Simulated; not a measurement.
# The band structure of MgTe

MgTe (space group P6₃mc, No. 186), a = 4.520 Å and c = 7.330 Å. The plot shows bands taken from an LDA calculation by the program (a plane-wave cutoff of 420 eV and 6 × 6 × 4 k-points). Dots are the computed points. Zero is the top of the valence band.

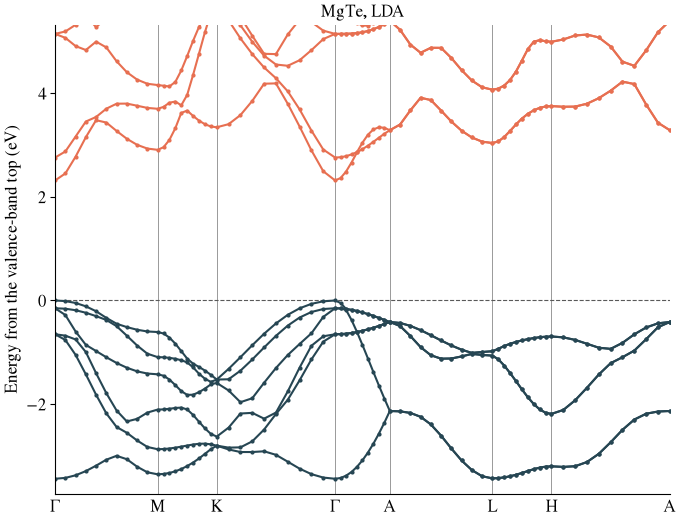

Both band edges lie at Γ on this path. The smallest gap on the path, 2.32 eV, is a vertical one to within 0.01 eV. The uppermost set of filled bands, six in number, spans 3.4 eV on these lines. LDA as a rule gives too small a gap, so the measured one is probably larger. The run leaves out spin–orbit coupling, which for Te splits and shifts bands noticeably.

Run time: 30 s on 2 threads of Arm Neoverse V2, shared host (SCF, bands and DOS, LDA, MgTe, 4 atoms, k-mesh 6×6×4, cutoff 420 eV, dense mesh 12×12×6).
